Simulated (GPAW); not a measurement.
# How VO2 absorbs and reflects light, part 2 of 2

Aim: the dielectric function of VO2, and the optical constants that follow from it. The cell comes from an older database entry, whose edges can differ from later determinations, mostly by under a per cent.

GPAW 26.7.0; DFT, PBE, plane-wave PAW (GPAW data sets), scalar-relativistic, RPA, optical limit.

So far. Step 2 (Ground state): There are states at the Fermi level within the smearing, so the occupations stay smeared and the carriers get a Drude term.

## (4) Dielectric function, RPA

Local fields let the induced charge screen the field inside the cell, which as a rule lowers ε, most along directions where the density is uneven.

This step: DFT, PBE, plane-wave PAW (GPAW data sets), scalar-relativistic, RPA, optical limit (GPAW 26.7.0).

The input, df.py:

```python
from gpaw.response.df import DielectricFunction

df = DielectricFunction('full.gpw', frequencies={'type': 'nonlinear', 'domega0': 0.03, 'omega2': 8},
                        ecut=50,
                        eta=0.1,
                        nbands=47,
                        rate=0.05,
                        txt='df.txt')
for direction in ['x', 'y', 'z']:
    df.get_dielectric_function(xc='RPA', direction=direction, filename=f'df_{direction}.csv')
```

Launch:

```sh
> OMP_NUM_THREADS=1 python df.py
```

Numbers of over 12 decimals in the logs are rounded to 6 here.

The log of the run:

```text
Using integrator: PointIntegrator
NonLinearFrequencyDescriptor(from 0.000 to 89.957 eV, 531 points)
Nonperiodic BCs:  [False False False]
Using integrator: PointIntegrator
NonLinearFrequencyDescriptor(from 0.000 to 89.957 eV, 531 points)
Nonperiodic BCs:  [False False False]
Using integrator: PointIntegrator

Calculating chi0 body with:
    Ground state adapter containing:
    Number of spins: 2
    Number of kpoints: 768
    Number of irreducible kpoints: 238
    Number of completely occupied states: 24
    Number of partially occupied states: 29

    Linear response parametrization:
    q_c: [0.0, 0.0, 0.0]
    Number of frequency points: 531
    Planewave cutoff: 50.0
    Number of bands: 47
    Number of planewaves: 47
    Broadening (eta): 0.1

Integrating chi0 body.

Symmetries of q_c:
    Direct symmetries (Uq -> q): 4
    Indirect symmetries (TUq -> q): 0
In total 4 allowed symmetries.

238 groups of equivalent kpoints. 69.010417% reduction.

Integral kind: spectral function

Calculating chi0 optical extensions with:
    Ground state adapter containing:
    Number of spins: 2
    Number of kpoints: 768
    Number of irreducible kpoints: 238
    Number of completely occupied states: 24
    Number of partially occupied states: 29

    Linear response parametrization:
    Number of frequency points: 531
    Planewave cutoff: 50.0
    Number of bands: 47
    Number of planewaves: 47
    Broadening (eta): 0.1
Integrating chi0 head and wings.

Symmetries of q_c:
    Direct symmetries (Uq -> q): 4
    Indirect symmetries (TUq -> q): 0
In total 4 allowed symmetries.

238 groups of equivalent kpoints. 69.010417% reduction.

Integral kind: spectral function wings

Calculating drude chi0 with:
    Number of frequency points:531
    Plasma frequency decay rate: 0.05 eV

    Ground state adapter containing:
    Number of spins: 2
    Number of kpoints: 768
    Number of irreducible kpoints: 238
    Number of completely occupied states: 24
    Number of partially occupied states: 29

Symmetries of q_c:
    Direct symmetries (Uq -> q): 4
    Indirect symmetries (TUq -> q): 0
In total 4 allowed symmetries.

238 groups of equivalent kpoints. 69.010417% reduction.

Integral kind: intraband
Plasma frequency:
[[2.69-0.j 0.  +0.j 0.5 -0.j]
 [0.  +0.j 1.92-0.j 0.  +0.j]
 [0.5 -0.j 0.  +0.j 2.56-0.j]]
```

The job ended after 2.2 min (1 thread of Arm Neoverse V1, shared host; peak memory 0.34 GiB).

Some rows of df_x.csv (energy; Re and Im without local fields; Re and Im with them):

```text
0.000000, 2976.622260, -0.000000, 2976.569009, -0.000000
0.460735, -25.564981, 21.901474, -25.710066, 21.935827
0.943989, -3.485835, 7.103065, -3.653020, 7.031336
1.451455, 1.885372, 3.787500, 1.796522, 3.706825
1.984998, 5.909221, 2.612795, 5.764752, 2.522892
2.546682, 9.305970, 5.298212, 9.080388, 4.942275
3.138794, 5.199053, 9.402833, 5.541356, 8.971160
3.763875, 2.898373, 7.507420, 3.453529, 7.646497
4.424758, 1.018999, 6.828901, 1.309779, 7.429890
5.124608, 0.719349, 5.028077, 0.278373, 5.528464
5.866977, 0.968513, 4.861944, 0.346534, 4.726108
6.655862, 0.220320, 4.600240, 0.169966, 4.261588
7.495775, -0.990563, 3.556025, -0.842128, 3.617643
8.391833, -0.828311, 2.271917, -0.913959, 2.499008
9.349861, -0.360791, 1.274141, -0.484301, 1.301238
10.376517, 0.366183, 0.864986, 0.243618, 0.872891
11.479449, 0.915695, 0.884014, 0.797411, 0.871086
12.667487, 1.154598, 1.216961, 1.012767, 1.161355
13.950874, 1.174209, 1.417248, 1.027464, 1.259760
```

The Im ε has structure finer than the step of the table below, so its rows give means over 1 eV, whole bins alone (the curve runs from 0.305 to 15.0 eV). Peaks (eV: height): E ∥ x 3.1: 9.00; E ∥ y 3.1: 6.50, 6.8: 7.56; E ∥ z 3.1: 10.2.

Sum at mesh points, not converged in k. The Im ε by photon energy; means over each step:

```csv
photon energy (eV),E ∥ x,E ∥ y,E ∥ z
1,8.36,8.51,8.56
2,2.92,2.37,3.02
3,7.90,5.67,8.21
4,7.77,5.34,8.34
5,5.99,4.53,6.36
6,4.74,5.35,5.10
7,4.15,6.72,4.33
8,2.91,4.25,3.00
9,1.69,1.76,1.74
10,0.972,0.764,1.00
11,0.854,0.693,0.968
12,1.04,0.587,1.03
13,1.19,0.975,1.10
14,1.26,1.08,1.18
```

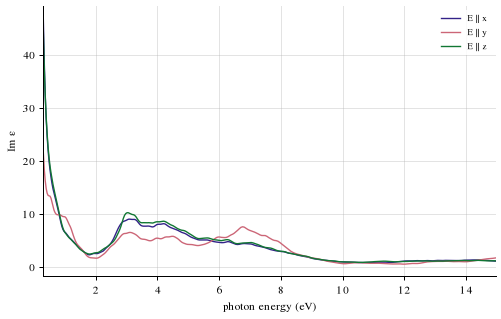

Im ε, plotted against photon energy.

Values under 1 per cm are given as 1; sum at mesh points, not converged in k. Absorption coefficient against photon energy:

```csv
photon energy (eV),E ∥ x (1/cm),E ∥ y (1/cm),E ∥ z (1/cm)
1.01,2.2e5,2.0e5,2.1e5
1.99,1.0e5,72186,1.0e5
3.02,4.6e5,3.6e5,4.9e5
3.98,6.6e5,4.7e5,6.9e5
4.98,8.6e5,5.5e5,8.9e5
6.02,8.9e5,7.8e5,9.4e5
6.99,1.1e6,1.3e6,1.1e6
8.03,1.1e6,1.5e6,1.2e6
9.02,1.0e6,1.2e6,1.1e6
10.03,6.8e5,7.0e5,7.2e5
11.03,5.2e5,4.9e5,5.9e5
12.02,6.0e5,3.1e5,6.0e5
13.00,6.8e5,5.6e5,6.7e5
14.04,8.0e5,5.5e5,7.7e5
```

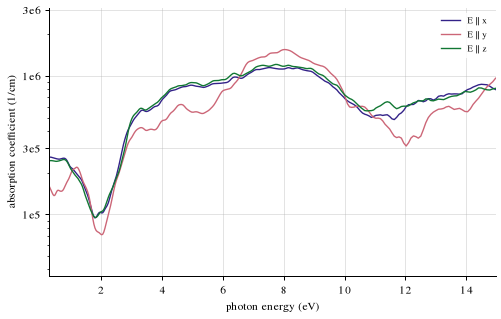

Absorption coefficient, plotted against photon energy.

The loss function −Im 1/ε at q → 0 has structure finer than the step of the table below, so its rows give means over 1 eV, whole bins alone (the curve runs from 0.305 to 15.0 eV). Peaks (eV: height): E ∥ x 1.4: 0.222, 10.1: 1.08; E ∥ y 10.1: 1.58; E ∥ z 1.4: 0.207, 10.4: 1.08.

Sum at mesh points, not converged in k. The loss function −Im 1/ε at q → 0 by energy loss; means over each step:

```csv
energy loss (eV),E ∥ x,E ∥ y,E ∥ z
1,0.128,0.124,0.128
2,0.0841,0.0893,0.0731
3,0.0727,0.0860,0.0652
4,0.113,0.121,0.106
5,0.168,0.160,0.159
6,0.210,0.133,0.196
7,0.238,0.144,0.227
8,0.317,0.189,0.298
9,0.522,0.349,0.480
10,0.993,1.07,0.963
11,0.775,1.10,0.797
12,0.505,0.509,0.622
13,0.495,0.371,0.550
14,0.499,0.339,0.521
```

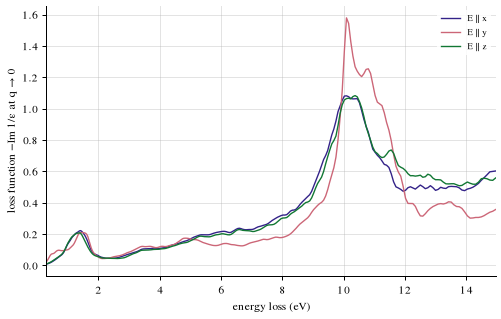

Loss function −Im 1/ε at q → 0 against energy loss.

Sum at mesh points, not converged in k. The reflectivity at normal incidence by photon energy; read off at these points:

```csv
photon energy (eV),E ∥ x (%),E ∥ y (%),E ∥ z (%)
1.0,45.0,37.1,43.7
2.0,19.7,16.9,21.2
3.0,33.9,28.3,36.5
3.3,34.2,27.1,35.6
4.0,32.9,25.1,34.1
4.3,34.6,25.8,35.7
5.0,32.7,21.0,34.2
6.0,28.1,25.9,29.9
7.0,30.6,35.3,31.5
8.0,31.3,44.0,33.9
8.3,32.0,47.3,34.5
8.5,33.3,45.9,34.3
9.0,32.8,43.2,35.3
10.0,17.0,32.4,19.6
11.0,5.49,7.68,6.77
12.0,5.27,1.66,5.70
13.0,5.93,4.44,5.78
14.0,6.68,4.14,6.46
14.5,7.58,6.57,6.79
```

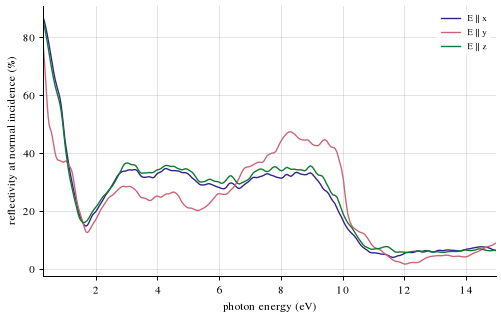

Reflectivity at normal incidence against photon energy.

Sum at mesh points, not converged in k. Im ε, E ∥ x against photon energy; read off at these points:

```csv
photon energy (eV),without local fields,with local fields
1,6.67,6.58
2,2.60,2.51
3,9.25,8.81
4,7.74,8.00
5,5.31,5.94
6,4.90,4.62
7,4.55,4.35
8,2.73,2.90
9,1.59,1.64
10,0.910,0.934
11,0.876,0.864
12,1.13,1.10
13,1.24,1.18
14,1.43,1.27
```

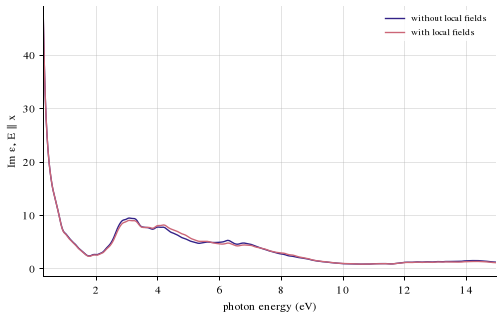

Im ε, E ∥ x against photon energy.

From ε follow the optical constants at some laser and lamp lines:

```csv
wavelength (nm),n x,k x,R (%) x,1/α x,n y,k y,R (%) y,1/α y
1550,1.64,3.134,60.9,39 nm,2.56,1.925,37.5,64 nm
1064,1.60,1.701,33.7,50 nm,2.11,1.834,35.2,46 nm
633,2.43,0.520,19.3,97 nm,2.27,0.368,16.2,137 nm
450,3.19,1.177,32.7,30 nm,2.87,0.936,27.6,38 nm
405,2.92,1.536,34.1,21 nm,2.66,1.212,28.4,27 nm
365,2.53,1.636,33.1,18 nm,2.32,1.209,25.7,24 nm
248,1.76,1.687,32.7,12 nm,1.96,1.079,21.0,18 nm
```

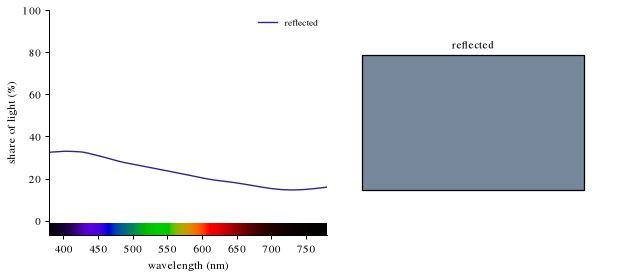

Light reflected across the visible range, with the colour that it makes of daylight (sRGB).

In reflection the computed colour is faintly blue: x = 0.278, y = 0.298, luminous reflectivity 23 %.

## (5) Summary of results

In words: At this level (PBE, RPA) VO2 is a metal. The mesh is too coarse to trust the carriers' weight, the reflectivity or the colour to better than tens of per cent. In reflection the computed colour is faintly blue: x = 0.278, y = 0.298, luminous reflectivity 23 %. The carriers' damping of 0.05 eV is typed, not computed; it shapes the response at the lowest energies. The magnetic state comes from one start and need not be the lowest. In this version of GPAW the matrix elements of the optical limit are incomplete, which can lower ε − 1 by up to a tenth where first-row anions or d states rule, and shift it by more in d metals. GPAW's carrier term has the form −ωp²/(ω + i·rate)², which damps like twice the rate and fails at low energy, so the curves leave the lowest energies out. The sum runs over mesh points 0.18 Å⁻¹ apart with no interpolation, so peaks are partly noise of the mesh, and the Drude plasma energy, a sum over the Fermi surface, isn't converged.

[Machine, clock and banner lines and Python warnings are left out of the logs.]

[Logs are printed without paths, hosts, clocks, repeated set-up lines and the standing remarks that a program may print on its own settings, such as how far it seeks lower states.]

[Hosts, paths, dates, database ids (printed as entryN), source tags and the programs' standing remarks are cut or masked in the printed files.]
